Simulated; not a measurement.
## Predicting a coupling of GdZn from a short series in isotropic strain

How does one exchange coupling of GdZn follow strain? One row of the series is withheld as a test of the fit.

Program: an electronic-structure code. Level of theory: PBEsol with U = 6 eV on Gd f; plane-wave spin-polarised DFT, collinear, default PAW files, exchange couplings from one run's states. Results are calculated unless marked as measured.

The database entry behind the starting cell differs from later determinations by our own check (about 0.4 % long), so it need not match the best structure at ambient conditions.

## (1) The structure

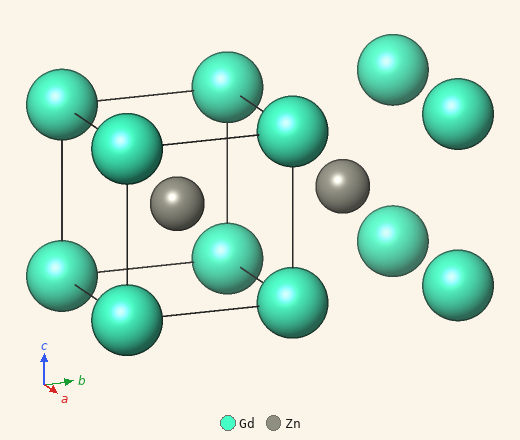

The cell as given, slightly off an axis (gadolinium teal, zinc grey). 1×2×1 cells are drawn. Some periodic images of atoms are drawn too.

## (2) The reference run

File input.yaml:

```yaml
crystal:
  lattice:
    - [3.618, 0.0, 0.0]
    - [0.0, 3.618, 0.0]
    - [0.0, 0.0, 3.618]
  atoms:
    - { symbol: Gd, position: [0.0, 0.0, 0.0], spin: 7.3 }
    - { symbol: Zn, position: [0.5, 0.5, 0.5] }
magnetization:
  spin_polarized: true
kpoints:
  mp_grid: { grid: [12, 12, 12] }
  band_path:
    path:
      - [0.0, 0.0, 0.0]
      - [0.0, 0.5, 0.0]
      - [0.5, 0.5, 0.0]
      - [0.0, 0.0, 0.0]
      - [0.5, 0.5, 0.5]
      - [0.0, 0.5, 0.0]
      - [0.5, 0.5, 0.5]
    npoints: 11
hamiltonian:
  xc: pbesol
  hubbard:
    sites: [{ species: Gd, l: f, u_eff: 6.0 }]
    projectors: ortho-atomic
scf:
  occupations: { method: fermi_dirac, width: 0.1 }
  lower_state_search: "off"
output:
  write_bands: true
  eigenstates:
    nscf_kmesh: { grid: [12, 12, 12] }
    top_band: c45
    exchange_couplings: { magnetic: [{ species: Gd }] }
checkpoint:
  read: ground.run
```

Command:

```console
$ dft run input.yaml --threads 4 --pin off --max-ram 8192MiB --backend cpu --events-out ev --progress --plain --runs-dir out
```

Numbers of over 12 decimals in the logs are rounded to 6 here.

Log:

```text
[...]
k-point 0 ↑: bands = [... 11 lower, 4.7070, 4.7682, 4.7682, 4.9614, 4.9614, 4.9614, 11.2247, 11.2247, ... 4 higher]
  k-point 1 ↑: bands = [... 11 lower, 4.7766, 4.7801, 4.8154, 4.9616, 4.9616, 4.9655, 11.2382, 11.2490, ... 4 higher]
  k-point 2 ↑: bands = [... 11 lower, 4.7991, 4.8156, 4.9623, 4.9623, 4.9768, 5.1288, 11.1661, 11.3175, ... 4 higher]
  k-point 83 ↓: bands = [... 11 lower, 10.1637, 11.0707, 14.8253, 14.8253, 14.8253, 14.9178, 14.9178, 14.9178, ... 4 higher]
Occupation matrices written to <dir>
[key lines of the parts left out:]
SCF converged after 2 iterations
Magnetization: 7.6746 μB (18.8373 up, 11.1627 down)
Free energy (F): -12509.395531 eV
Fermi energy:    11.826370 eV
```

Run time: 2.2 min. Hardware: 4 threads of Arm Neoverse V1, shared host; peak memory 1.9 GiB; 8.4 min of CPU time.

The state is ferromagnetic, the couplings are taken by the formula for constrained moments, and E = −Σ J_ij e_i·e_j over ordered pairs of unit vectors. The series follows the Gd–Gd pairs at 3.62 Å that are the strongest in this run. The other runs scale the cell and the atoms with it by 1 + ε, without relaxing, and converge the same order anew.

## (3) The series

| strain ε (%) | J (meV) | mean-field temperature (K) | largest moment (μB) | cheapest rotation on the mesh | gap |
| --- | --- | --- | --- | --- | --- |
| -4 | 3.353 | 209 | 7.25 | not negative | none |
| -2 | ? | ? | ? | ? | ? |
| 0 | 2.879 | 194 | 7.28 | not negative | none |
| +2 | 2.689 | 182 | 7.29 | not negative | none |
| +4 | 2.54 | 168 | 7.31 | not negative | none |

The cheapest rotation is the lowest energy of a small turn of the moments; a negative one marks a state that is not the lowest by its couplings. Wanted: J at strain ε = -2 %.

## (4) The fit

J is a net of several terms, and no law is assured; as a first guess try a power of the distance, |J| ∝ d^(−n), a straight line of ln|J| against ln(1 + ε): ln|J| = a + b ln(1 + ε), with n = −b.

| x = ln(1 + ε) | y = ln\|J\| | x − x̄ | y − ȳ | fit |
| --- | --- | --- | --- | --- |
| -0.04082 | 1.210 | -0.0454 | 0.163 | 1.206 |
| 0 | 1.057 | -0.00455 | 0.0103 | 1.063 |
| 0.01980 | 0.9892 | 0.0153 | -0.0580 | 0.9938 |
| 0.03922 | 0.9322 | 0.0347 | -0.115 | 0.9258 |

With x̄ = 0.004550 and ȳ = 1.047, least squares gives b = Σ(x − x̄)(y − ȳ)/Σ(x − x̄)² = -3.500 and a = ȳ − b x̄ = 1.063. At x = -0.02020 the line gives y = 1.134, so J = 3.11 meV.

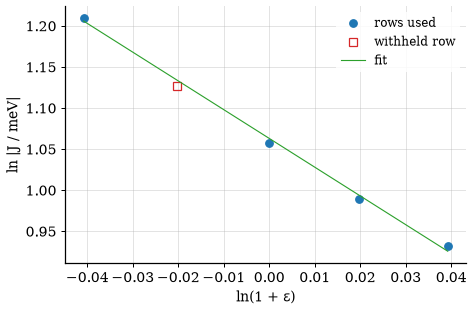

The straight-line fit, with the withheld run beside it.

## (5) Outcome

```yaml
j_predicted_by_the_fit: 3.11 meV
j_of_the_withheld_run: 3.09 meV
mean_field_temperature_of_the_withheld_run: 202 K
largest_moment_of_the_withheld_run: 7.27 μB
its_cheapest_rotation_and_gap: not negative, none
```

In words: The fit predicts 3.11 meV, and the withheld run gave 3.09 meV: a miss of under 1 %. The line holds the rows used within 1 % of J. The mean exponent is n = 3.5; between neighbouring rows it runs from 2.9 to 3.7.

Caveats: Computed site moments are counted inside spheres whose size follows the cell. Atoms were strained with the cell and not relaxed. Couplings of f moments are uncertain: rigid ones can be several times the constrained ones, and both can miss. Temperatures are mean-field values for classical spins, which lie above the model's own transition. Against total energies, these couplings put the other orders at 15 meV («antiferro q=(0,0,1/2) +−», self-consistent 27), 26 meV («antiferro q=(0,1/2,1/2) +−», self-consistent 43) and 44 meV («antiferro q=(1/2,1/2,1/2) +−», self-consistent 63) a magnetic atom above «ferro +» (free energies at a smearing of 0.1 eV; pairs out to 11.4 Å, the last 1 Å of which moves the sums by up to 0.69 meV; q in fractions of the reciprocal vectors of the smallest cell). The cell is a database entry; whether it is the phase that this substance takes at low temperature was not checked, so the results belong to this structure alone. Left out of this account: 1 Monte Carlo run that failed a check (kept pairs that miss the full mean field or do not join the spins in all directions, a cold end out of equilibrium, or a doubtful anisotropy). The program's own search for lower states was off in the run that this rests on. The 4f shell is half filled, so it carries no orbital moment to first order.

[Logs and program files are shortened in this print: banners, set-up blocks, solver, clock and traceback lines can be left out without a mark of their own.]

[Logs are printed without paths, hosts, clocks, repeated set-up lines and the standing remarks that a program may print on its own settings, such as how far it seeks lower states.]

[Hosts, paths, dates, database ids (printed as entryN), source tags and the programs' standing remarks are cut or masked in the printed files.]

[Where a cell is said to come from a database of computed structures, the database is the Materials Project.]
